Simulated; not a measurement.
# C₃N₄: X-ray emission and the states behind it

C₃N₄ (space group R3m, No. 160), a = 4.784 Å and c = 10.707 Å. An r²SCAN calculation by the program (a plane-wave cutoff of 500 eV and 8 × 8 × 8 k-points); the density of states was taken on 10 × 10 × 10 k-points. Each emission line was made from the density of states around the emitting atom, broadened by 0.3 eV (Gaussian, full width) and by the core hole's lifetime, without transition matrix elements; energies count from the valence-band top, not from the core level.

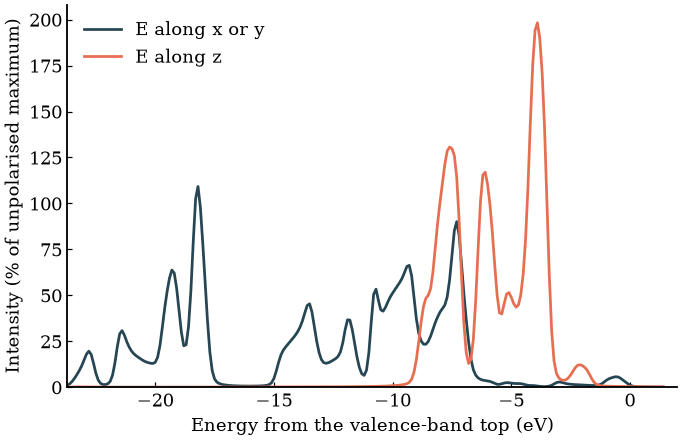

Peaks of over 60 % of a curve's maximum lie at −18.2, −9.3 and −7.3 eV with E along x or y; −7.6 and −3.9 eV with E along z. The C K line shows p states of C, and light polarised along an axis picks the p orbitals that point along it. The difference between the curves is the anisotropy of these orbitals in the crystal.

The run says nothing on whether this crystal structure is the stable one.

The run (SCF and DOS, r2SCAN, C3N4, 7 atoms, k-mesh 8×8×8, cutoff 500 eV, dense mesh 10×10×10) took 29 s on 4 threads of Arm Neoverse N1, shared host.
